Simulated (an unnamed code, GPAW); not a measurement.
## Optical response of a layer of Ga2TeS (model structure)

Aim: how much light one layer of Ga2TeS (model structure) absorbs, and at which energies. The cell was made here by substitution or stacking, whether or not such a phase is known. The cell is first relaxed with the unnamed code.

Calculated with GPAW 26.7.0; DFT, RPBE, plane-wave PAW (GPAW data sets), scalar-relativistic, RPA, optical limit.

## (1) The starting structure

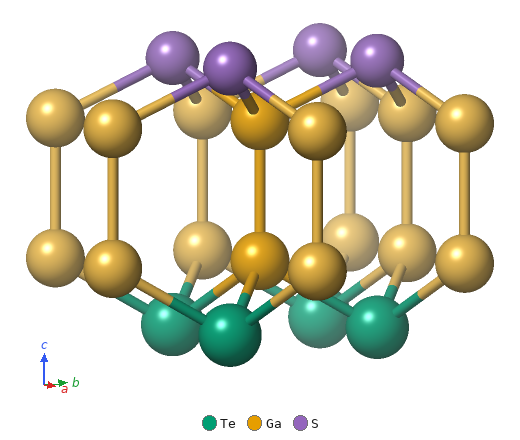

Start, viewed from the side, with the c axis up; tellurium teal, gallium orange, sulfur purple. Some periodic images of atoms are drawn too.

The cell holds 4 atoms: 1 Te, 2 Ga and 1 S. Its edges and angles: a = 3.856 Å, b = 3.856 Å, c = 33.552 Å, α = 90.0°, β = 90.0°, γ = 120.0°. All Se replaced by Te in a single layer of Ga2SeS. Vacuum lies along c. The height across the vacuum is the one that the program set for its solve, not the one typed.

Structure file:

```cif
data_structure
_symmetry_space_group_name_H-M 'P 1'
_symmetry_Int_Tables_number 1
_cell_length_a 3.8559
_cell_length_b 3.8559
_cell_length_c 33.5519
_cell_angle_alpha 90.000
_cell_angle_beta 90.000
_cell_angle_gamma 120.000
_cell_volume 432.02
loop_
_atom_site_label
_atom_site_type_symbol
_atom_site_fract_x
_atom_site_fract_y
_atom_site_fract_z
_atom_site_occupancy
Te1 Te 0.00000 0.00000 0.23601 1
Ga2 Ga 0.66667 0.33333 0.34952 1
Ga3 Ga 0.66667 0.33333 0.27326 1
S4 S 0.00000 0.00000 0.38134 1
```

## (2) Relaxation

The structure was built or cut out here, so it is relaxed before any spectrum is computed.

This step: DFT, RPBE, plane-wave PAW, default files, scalar-relativistic, relaxation (unnamed code).

input.yaml

```yaml
crystal:
  lattice:
    - [3.8559378695, -2.9e-09, 0.0]
    - [-1.9279689323, 3.3393401519, 0.0]
    - [0.0, 0.0, 20.71316188]
  atoms:
    - { symbol: Te, position: [0.0, 0.0, 0.38229798] }
    - { symbol: Ga, position: [0.6666666667, 0.3333333333, 0.56615765] }
    - { symbol: Ga, position: [0.6666666667, 0.3333333333, 0.4426425] }
    - { symbol: S, position: [0.0, 0.0, 0.61770202] }
  periodic: [true, true, false]
kpoints:
  mp_grid: { grid: [7, 7, 1] }
scf:
  occupations: { method: fermi_dirac, width: 0.05 }
hamiltonian:
  xc: rpbe
output:
  forces: true
  stress: true
relax:
  f_tol: 0.02
  max_steps: 50
  cell: {}
```

The run is started by

```sh
$ dft run input.yaml --threads 1 --pin off --max-ram 4096MiB --backend cpu --events-out ev --progress --plain --runs-dir out
```

Numbers of over 12 decimals in the logs are rounded to 6 here.

Log:

```text
Warning: crystal.periodic: the lattice vector that does not repeat stood 0.000° off the slab's normal, 20.713 Å along it as the deck builds it. The run solves the slab on a vector along the normal, 33.552 Å long, with every atom where it was (on the deck's vector they left 15.84 Å outside them, and the widest stretch free of ions among them is 2.56 Å). A fractional position that the run reports is one of the run's ce [...]
crystal.periodic: the lattice vector that does not repeat stood 0.000° off the slab's normal, 20.713 Å along it as the deck builds it. The run solves the slab on a vector along the normal, 33.552 Å long, with every atom where it was (on the deck's vector they left 15.84 Å outside them, and the widest stretch free of ions among them is 2.56 Å). A fractional position that the run reports is one of the run's cell, which [...]
Engine: dft, aarch64-unknown-linux-gnu
Pseudopotentials: kind: paw
Pseudopotential: Te, paw, valence charge 16, recommended cutoff 420 eV (normal), Te.paw
Pseudopotential: Ga, paw, valence charge 13, recommended cutoff 420 eV (normal), Ga.paw
Pseudopotential: S, paw, valence charge 6, recommended cutoff 420 eV (normal), S.paw
Functional definition: RPBE
  parameter kappa = 0.804
  parameter beta = 0.066725
  exchange = rpbe_x(kappa = kappa, mu = beta*pi^2/3)
  correlation = pbe_c(beta = beta)
Crystal: 4 atoms, lattice volume = 432.024 Å³
Basis set: ecut = 420 eV, 8477 PW (Γ), exchange–correlation on 54×54×450 points (8 copies of the dense FFT grid, shifted against one another)
Bands: 29, of which v1, the nominal top of the filled ones, is band 24 counted from 1 (23 counted from 0)
Symmetry: 6 space group operations
Space group: P3m1 (ITA 156), of the structure as read, at distance tolerance 7.6e-5 Å
k-points: 8 of 49 (time reversal used)
Non-local potential: Te, projectors of the file, l = 0: 2, l = 1: 2, l = 2: 2, l = 3: 2
Non-local potential: Ga, projectors of the file, l = 0: 2, l = 1: 2, l = 2: 3, l = 3: 1
Non-local potential: S, projectors of the file, l = 0: 2, l = 1: 2, l = 2: 2
PAW form: soft (Blöchl's): semilocal exchange-correlation on the pseudo side does not see the compensation charge
PAW frozen core: Te, regenerated for the run's functional, and the local potential with it (the file was generated under x = pbe(κ = 0.804, μ = 0.219515), c = pbe(β = 0.066725))
PAW frozen core: Ga, regenerated for the run's functional, and the local potential with it (the file was generated under x = pbe(κ = 0.804, μ = 0.219515), c = pbe(β = 0.066725))
PAW frozen core: S, regenerated for the run's functional, and the local potential with it (the file was generated under x = pbe(κ = 0.804, μ = 0.219515), c = pbe(β = 0.066725))
PAW one-centre angular grid: Te, 590 points (default); XC on 64 Gauss nodes
PAW one-centre angular grid: Ga, 590 points (default); XC on 64 Gauss nodes
PAW one-centre angular grid: S, 110 points (default); XC on 64 Gauss nodes
Initial density: superposition of atomic densities (neutral atoms: chi_scale 0, normalization atom), corrected by the library's trained network
Initial wavefunctions: pseudopotential atomic-orbital guess
Functional: x = rpbe, c = pbe(β = 0.066725)
SCF iter   1: F=—  HF=-15473.322147 eV  |F-HF|=—  |Δ(HF+E_count)|=         —  Δρ=1.78e-3  dr2=2.09e-2  ethr=1.77e-3  ⟨swp⟩=12.1  Hψ=1538  notcnv=0
preconditioner: auto → Resta (q_TF=auto, 1.892 Å⁻¹)  ε∞=1.6  [insulator: Δε(μ)=1.863 eV  Ē_g=13.787 eV  σ=0.050 eV  W_gap=1.00  n_scr=38 (ndim 8)  ℏωp=11.0 eV  f_vac=0.740  D(μ)=0.00/eV (n_scr^D=0)  ε∞_Penn≈1.6  vacuum switching on, ρ_ref=1.4e-2 e/Å³]
SCF iter   2: F=—  HF=-15473.323997 eV  |F-HF|=—  |Δ(HF+E_count)|=   1.85e-3  Δρ=9.29e-4  dr2=4.03e-2  ethr=4.36e-5  ⟨swp⟩=3.9  Hψ=610  notcnv=0  defer=5
SCF iter   3: F=—  HF=-15473.320370 eV  |F-HF|=—  |Δ(HF+E_count)|=   3.63e-3  Δρ=5.50e-4  dr2=9.65e-3  ethr=4.36e-5  ⟨swp⟩=3.5  Hψ=407  notcnv=0  defer=5
SCF iter   4: F=—  HF=-15473.319530 eV  |F-HF|=—  |Δ(HF+E_count)|=   8.39e-4  Δρ=2.76e-4  dr2=4.07e-4  ethr=2.01e-5  ⟨swp⟩=1.6  Hψ=301  notcnv=0  defer=4
SCF iter   5: F=—  HF=-15473.319868 eV  |F-HF|=—  |Δ(HF+E_count)|=   3.38e-4  Δρ=1.64e-4  dr2=7.32e-5  ethr=8.49e-7  ⟨swp⟩=3.0  Hψ=505  notcnv=0  defer=4
SCF iter   6: F=—  HF=-15473.319850 eV  |F-HF|=—  |Δ(HF+E_count)|=   1.85e-5  Δρ=7.97e-5  dr2=2.62e-5  ethr=1.52e-7  ⟨swp⟩=2.5  Hψ=474  notcnv=0  defer=4
SCF iter   7: F=—  HF=-15473.319811 eV  |F-HF|=—  |Δ(HF+E_count)|=   3.85e-5  Δρ=2.42e-5  dr2=4.98e-6  ethr=5.45e-8  ⟨swp⟩=2.6  Hψ=468  notcnv=0  defer=4
SCF iter   8: F=—  HF=-15473.319811 eV  |F-HF|=—  |Δ(HF+E_count)|=   2.22e-7  Δρ=1.43e-5  dr2=8.77e-7  ethr=1.04e-8  ⟨swp⟩=3.0  Hψ=379  notcnv=0  defer=4
SCF iter   9: F=—  HF=-15473.319811 eV  |F-HF|=—  |Δ(HF+E_count)|=   1.58e-7  Δρ=6.05e-6  dr2=1.45e-7  ethr=1.83e-9  ⟨swp⟩=2.4  Hψ=447  notcnv=0  defer=4
SCF iter  10: F=-15473.319811 eV  HF=-15473.319811 eV  |F-HF|=1.93e-9  |Δ(HF+E_count)|=   3.14e-8  Δρ=7.15e-7  dr2=2.13e-9  ethr=2.08e-10  ⟨swp⟩=6.4  Hψ=1092  notcnv=0
SCF 1 converged in 10 iterations: F = -15473.319811 eV  dr2 = 2.13e-9
  greatest PAW one-centre occupation: 0.997 electrons in one spin orbital (limit 2), on the Te atom at site 0 (counted from 0), in its partial waves of l = 2
relax step   1: F+E_penalty+E_count = -15473.31981097 eV  Δ(F+E_penalty+E_count) = +0.000e0 eV  max|allowed force component| = 1.668e0 eV/Å  Δτ_max = 0.0000 Å  P = +3.306 N/m  Ω = 432.024 Å³  fix = [c, alpha, beta]  reactions: c +0.000 N/m  (10 SCF iters, dr2 threshold 1.00e-7 eV, accepted)
Crystal: 4 atoms, lattice volume = 447.330 Å³
Basis set: ecut = 420 eV, 8849 PW (Γ), exchange–correlation on 54×54×450 points (8 copies of the dense FFT grid, shifted against one another)
Initial density: handed on by an earlier stage of this run
Initial wavefunctions: those handed on with the density
iter 1 solved again at ethr=1.00e-3 eV; its pass at ethr=3.10e-3 eV (dr2=4.82e-1 eV) is discarded
SCF iter   1: F=—  HF=-15473.485594 eV  |F-HF|=—  |Δ(HF+E_count)|=         —  Δρ=4.44e-3  dr2=4.87e-1  ethr=1.00e-3  ⟨swp⟩=2.0  Hψ=1587  notcnv=0
preconditioner: auto → Resta (q_TF=auto, 1.881 Å⁻¹)  ε∞=1.6  [insulator: Δε(μ)=0.927 eV  Ē_g=13.545 eV  σ=0.050 eV  W_gap=1.00  n_scr=38 (ndim 8)  ℏωp=10.8 eV  f_vac=0.739  D(μ)=0.00/eV (n_scr^D=0)  ε∞_Penn≈1.6  vacuum switching on, ρ_ref=1.3e-2 e/Å³]
SCF iter   2: F=—  HF=-15473.688450 eV  |F-HF|=—  |Δ(HF+E_count)|=   2.03e-1  Δρ=6.74e-3  dr2=3.50e0  ethr=1.00e-3  ⟨swp⟩=5.6  Hψ=594  notcnv=0  defer=2  recentre
[...]
Crystal: 4 atoms, lattice volume = 452.215 Å³
Basis set: ecut = 420 eV, 8981 PW (Γ), exchange–correlation on 54×54×450 points (8 copies of the dense FFT grid, shifted against one another)
iter 1 solved again at ethr=1.52e-4 eV; its pass at ethr=3.10e-3 eV (dr2=7.29e-2 eV) is discarded
SCF iter   1: F=—  HF=-15473.501611 eV  |F-HF|=—  |Δ(HF+E_count)|=         —  Δρ=1.82e-3  dr2=7.62e-2  ethr=1.52e-4  ⟨swp⟩=2.0  Hψ=1511  notcnv=0
preconditioner: auto → Resta (q_TF=auto, 1.877 Å⁻¹)  ε∞=1.6  [insulator: Δε(μ)=0.703 eV  Ē_g=13.663 eV  σ=0.050 eV  W_gap=1.00  n_scr=50 (ndim 8)  ℏωp=10.8 eV  f_vac=0.744  D(μ)=0.00/eV (n_scr^D=0)  ε∞_Penn≈1.6  vacuum switching on, ρ_ref=1.4e-2 e/Å³]
SCF iter   2: F=—  HF=-15473.522485 eV  |F-HF|=—  |Δ(HF+E_count)|=   2.09e-2  Δρ=2.24e-3  dr2=3.04e-1  ethr=1.52e-4  ⟨swp⟩=5.5  Hψ=493  notcnv=0  defer=1  recentre
SCF iter   3: F=—  HF=-15473.493810 eV  |F-HF|=—  |Δ(HF+E_count)|=   2.87e-2  Δρ=1.16e-3  dr2=1.17e-2  ethr=1.52e-4  ⟨swp⟩=4.9  Hψ=388  notcnv=0  defer=5
SCF iter   4: F=—  HF=-15473.491803 eV  |F-HF|=—  |Δ(HF+E_count)|=   2.01e-3  Δρ=2.31e-4  dr2=3.56e-4  ethr=2.44e-5  ⟨swp⟩=3.2  Hψ=397  notcnv=0  defer=5
SCF iter   5: F=—  HF=-15473.491813 eV  |F-HF|=—  |Δ(HF+E_count)|=   1.08e-5  Δρ=9.94e-5  dr2=5.43e-5  ethr=7.42e-7  ⟨swp⟩=3.0  Hψ=446  notcnv=0  defer=5
SCF iter   6: F=—  HF=-15473.491813 eV  |F-HF|=—  |Δ(HF+E_count)|=   6.18e-7  Δρ=3.99e-5  dr2=1.77e-5  ethr=1.13e-7  ⟨swp⟩=2.9  Hψ=448  notcnv=0  defer=5
SCF iter   7: F=—  HF=-15473.491810 eV  |F-HF|=—  |Δ(HF+E_count)|=   2.89e-6  Δρ=1.22e-5  dr2=1.23e-6  ethr=3.68e-8  ⟨swp⟩=2.8  Hψ=436  notcnv=0  defer=5
SCF iter   8: F=-15473.491810 eV  HF=-15473.491810 eV  |F-HF|=3.67e-10  |Δ(HF+E_count)|=   1.75e-7  Δρ=5.26e-6  dr2=1.22e-7  ethr=8.33e-10  ⟨swp⟩=7.2  Hψ=1168  notcnv=0
SCF 3 converged in 8 iterations: F = -15473.491810 eV  dr2 = 1.22e-7
relax step   3: F+E_penalty+E_count = -15473.49181010 eV  Δ(F+E_penalty+E_count) = -5.915e-2 eV  max|allowed force component| = 1.193e-1 eV/Å  Δτ_max = 0.0896 Å  P = +0.233 N/m  Ω = 452.215 Å³  energy of the carried Pulay correction = -1.006e-3 eV  fix = [c, alpha, beta]  reactions: c +0.000 N/m  (8 SCF iters, dr2 threshold 4.00e-7 eV, accepted)
[...]
relax step   4: F+E_penalty+E_count = -15473.49332021 eV  Δ(F+E_penalty+E_count) = -1.510e-3 eV  max|allowed force component| = 2.042e-2 eV/Å  Δτ_max = 0.0121 Å  P = +0.129 N/m  Ω = 452.643 Å³  energy of the carried Pulay correction = -1.027e-3 eV  fix = [c, alpha, beta]  reactions: c +0.000 N/m  (6 SCF iters, dr2 threshold 4.00e-7 eV, accepted)
[...]
relax step   5: F+E_penalty+E_count = -15473.49341416 eV  Δ(F+E_penalty+E_count) = -9.395e-5 eV  max|allowed force component| = 4.068e-3 eV/Å  Δτ_max = 0.0014 Å  P = +0.033 N/m  Ω = 453.437 Å³  energy of the carried Pulay correction = -1.065e-3 eV  fix = [c, alpha, beta]  reactions: c +0.000 N/m  (6 SCF iters, dr2 threshold 2.61e-8 eV, accepted)
Initial wavefunctions: pseudopotential atomic-orbital guess (no wavefunctions were taken with the density)
iter 1 solved again at ethr=1.11e-6 eV; its pass at ethr=3.10e-3 eV (dr2=5.33e-4 eV) is discarded
SCF iter   1: F=—  HF=-15473.479438 eV  |F-HF|=—  |Δ(HF+E_count)|=         —  Δρ=2.61e-4  dr2=1.32e-5  ethr=1.11e-6  ⟨swp⟩=5.1  Hψ=2272  notcnv=0
preconditioner: auto → Resta (q_TF=auto, 1.876 Å⁻¹)  ε∞=1.6  [insulator: Δε(μ)=0.996 eV  Ē_g=13.629 eV  σ=0.050 eV  W_gap=1.00  n_scr=50 (ndim 8)  ℏωp=10.7 eV  f_vac=0.742  D(μ)=0.00/eV (n_scr^D=0)  ε∞_Penn≈1.6  vacuum switching on, ρ_ref=1.3e-2 e/Å³]
SCF iter   2: F=—  HF=-15473.490079 eV  |F-HF|=—  |Δ(HF+E_count)|=   1.06e-2  Δρ=1.32e-4  dr2=1.24e-5  ethr=2.76e-8  ⟨swp⟩=3.8  Hψ=549  notcnv=0
SCF iter   3: F=—  HF=-15473.492787 eV  |F-HF|=—  |Δ(HF+E_count)|=   2.71e-3  Δρ=7.73e-5  dr2=7.16e-6  ethr=2.58e-8  ⟨swp⟩=3.2  Hψ=403  notcnv=0
SCF iter   4: F=—  HF=-15473.493977 eV  |F-HF|=—  |Δ(HF+E_count)|=   1.19e-3  Δρ=3.76e-5  dr2=6.70e-6  ethr=1.49e-8  ⟨swp⟩=2.5  Hψ=319  notcnv=0
SCF iter   5: F=—  HF=-15473.494264 eV  |F-HF|=—  |Δ(HF+E_count)|=   2.86e-4  Δρ=1.95e-5  dr2=4.84e-7  ethr=1.40e-8  ⟨swp⟩=2.0  Hψ=272  notcnv=0
SCF iter   6: F=—  HF=-15473.494390 eV  |F-HF|=—  |Δ(HF+E_count)|=   1.26e-4  Δρ=6.58e-6  dr2=6.24e-8  ethr=1.01e-9  ⟨swp⟩=3.1  Hψ=342  notcnv=0
SCF iter   7: F=—  HF=-15473.494421 eV  |F-HF|=—  |Δ(HF+E_count)|=   3.06e-5  Δρ=1.23e-6  dr2=4.82e-9  ethr=1.30e-10  ⟨swp⟩=3.5  Hψ=439  notcnv=0
SCF iter   8: F=—  HF=-15473.494423 eV  |F-HF|=—  |Δ(HF+E_count)|=   2.46e-6  Δρ=2.32e-7  dr2=5.30e-10  ethr=1.00e-11  ⟨swp⟩=3.5  Hψ=453  notcnv=0
SCF iter   9: F=—  HF=-15473.494423 eV  |F-HF|=—  |Δ(HF+E_count)|=   3.12e-9  Δρ=1.47e-7  dr2=1.05e-10  ethr=1.10e-12  ⟨swp⟩=2.9  Hψ=448  notcnv=0
SCF iter  10: F=-15473.494423 eV  HF=-15473.494423 eV  |F-HF|=6.59e-8  |Δ(HF+E_count)|=   2.83e-8  Δρ=8.75e-8  dr2=9.93e-12  ethr=1.00e-12  ⟨swp⟩=7.4  Hψ=1543  notcnv=0
SCF 6 converged in 10 iterations: F = -15473.494423 eV  dr2 = 9.93e-12
relax step   6: F+E_penalty+E_count = -15473.49442316 eV  Δ(F+E_penalty+E_count) = -1.009e-3 eV  max|allowed force component| = 4.124e-3 eV/Å  Δτ_max = 0.0000 Å  P = +0.030 N/m  Ω = 453.437 Å³  fix = [c, alpha, beta]  reactions: c +0.000 N/m  stress off target by 2.99e-2 N/m on what of the cell is left free  SCF on the basis re-selected at this cell (its energy is not comparable with the rows above)  (10 SCF iters)
basis re-selected at this cell: Δ(F+E_penalty+E_count) = -1.009e-3 eV, ΔP = -0.003 N/m vs the last step (what re-selecting the basis moved, of the pressure what is left beyond the Pulay correction that the steps carried, after the strain that the cell walked since its last selection, with what the two solves' SCF thresholds leave and, on support functions, any second-order correction that the steps lacked; it is no m [...]
SCF converged after 10 iterations
Free energy (F): -15473.494423 eV
Harris-Foulkes:  -15473.494423 eV  (|F-HF|=6.59e-8)
Internal energy: -15473.494420 eV  (E = F + TS)
E sigma→0 (E₀):  -15473.494422 eV
Entropy (-TS):   -0.000003 eV (-0.001 meV/atom)
Fermi energy:    -4.762938 eV
--- Per-component energies (eV) ---
  E_band       = -997.684002
  E_kinetic    = 513.805379
  E_local      = -101477.615982  (includes V_loc(G=0)·N_el)
  E_nonlocal   = 565.948940
  E_hartree    = 50454.248640
  E_xc         = -357.782200
  E_vxc        = -303.584285  (∫ρ·V_xc dr)
  E_paw        = -9263.612367  (= ΣΔE_a)
  E_vpaw       = -1204.734802  (= ΣTr[D̂ρ^β])
  E_aug_tail   = -0.000415  (compensation charges beyond the density's cutoff)
  E_ewald      = 44091.837276
  E_core_change = -0.323692  (= ΣΔE_core)
  E_smearing   = -0.000003  (= −TS)
  E_closure    = 0.000000  (closes the sum)
  Σ components = -15473.494423   (vs F -15473.494423, Δ=0.00e0)
--- Forces (eV/Å), atoms counted from 1 ---
  atom   1  Te     0.00000000     0.00000000    -0.00076774
  atom   2  Ga    -0.00000000     0.00000000    -0.00283554
  atom   3  Ga    -0.00000000     0.00000000     0.00412405
  atom   4  S      0.00000000    -0.00000000    -0.00052202
  max |Σ_I F_I| component: 1.26e-6 eV/Å
--- 2D stress c σ (N/m, compression-positive) ---
        0.029854      -0.000000       0.000000
       -0.000000       0.029854      -0.000000
        0.000000      -0.000000       0.000000
  P = ½ c Tr σ = 0.0299 N/m
--- Relaxed structure (5 steps of the walk, 5 accepted, 1 SCFs on fresh bases) ---
  F+E_penalty+E_count = -15473.49442316 eV   max|allowed force component| = 4.124e-3 eV/Å   (the final SCF, on the basis selected at the relaxed cell)
  cell:  # Å, volume = 453.4373 Å³
    - [3.950341, -2.934638741690093e-9, 0]
    - [-1.975171, 3.421096, 0]
    - [0, 0, 33.551924]
  atoms:
    - { symbol: Te, position: [-2.775557561589026e-17, 3.046722663392976e-19, 0.235064] }
    - { symbol: Ga, position: [0.666667, 0.333333, 0.350396] }
    - { symbol: Ga, position: [0.666667, 0.333333, 0.275924] }
    - { symbol: S, position: [-2.77555756163456e-17, 8.354922211169718e-19, 0.378742] }
```

Elapsed: 48 s, on 1 thread of Arm Neoverse V2, shared host; peak memory 0.55 GiB.

With the open boundary the program solves in a cell lengthened to 33.6 Å along the normal; volumes below are of that cell.

Relaxation path:

```csv
step,energy less that of the first step (eV),largest force component (eV/Å),volume (Å³)
1,0.0000,1.6682,432.02
2,-0.1129,0.9329,447.33
3,-0.1720,0.1193,452.22
4,-0.1735,0.0204,452.64
5,-0.1736,0.0041,453.44
6*,-0.1746,0.0041,453.44
```

Relaxation steps marked * repeat the geometry before them on a plane-wave basis chosen anew for their cell, so energy and pressure can jump there.

Forces are held to the 6 operations that the run works with; a distortion that breaks them can't arise in this run.

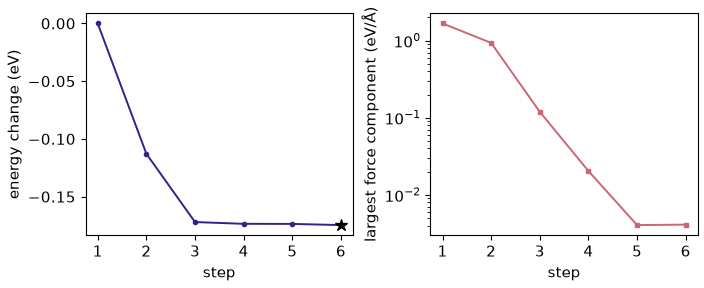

Energy and largest force along the relaxation. Stars mark steps on a basis chosen anew.

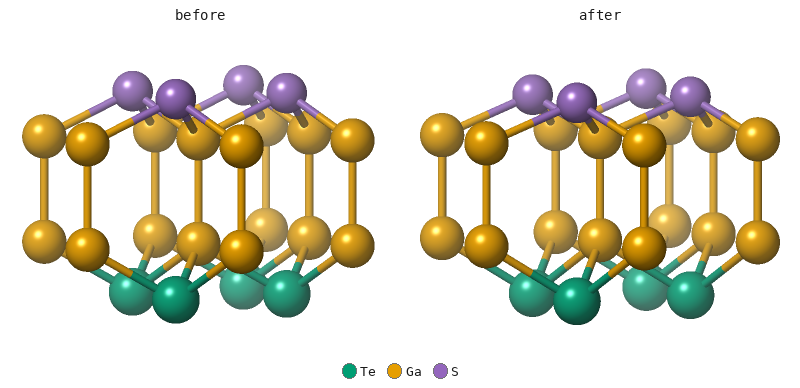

The structure before and after the relaxation, drawn at the same scale.

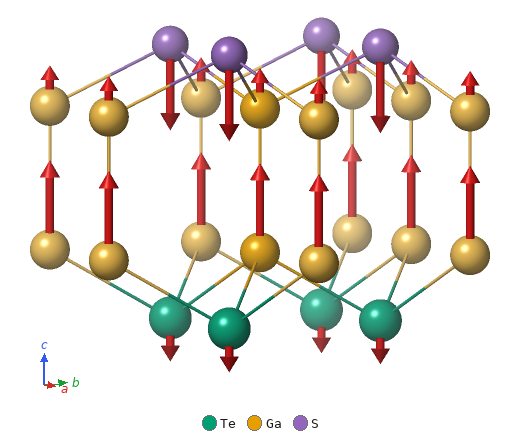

Displacements in the relaxation, exaggerated, measured against the changing cell; the longest in the cell stands for 0.09 Å. Some periodic images of atoms are drawn too.

```csv
cell as run,before,after,change
a (Å),3.856,3.950,+2.4 %
b (Å),3.856,3.950,+2.4 %
```

The atoms that moved most (Å, along periodic axes as changes of fractional coordinates times the final cell, across vacuum about the mean position):

```csv
atom,dx,dy,dz,length
Ga3,0.000,0.000,0.089,0.089
S4,0.000,0.000,-0.087,0.087
Te1,0.000,0.000,-0.032,0.032
Ga2,0.000,0.000,0.030,0.030
```

The relaxed structure:

```xyz
4
Lattice="3.9503 0.0000 0.0000 -1.9752 3.4211 0.0000 0.0000 0.0000 33.5519" Properties=species:S:1:pos:R:3
Te    0.0000    0.0000    7.8869
Ga    1.9752    1.1404   11.7564
Ga    1.9752    1.1404    9.2578
S     0.0000    0.0000   12.7075
```

The relaxation ends with a largest force component of 0.0041 eV/Å.

(Continued in part 2 of 2.)

[Machine, clock and banner lines and Python warnings are left out of the logs.]

[Logs are printed without paths, hosts, clocks, repeated set-up lines and the standing remarks that a program may print on its own settings, such as how far it seeks lower states.]

[Hosts, paths, dates, database ids (printed as entryN), source tags and the programs' standing remarks are cut or masked in the printed files.]
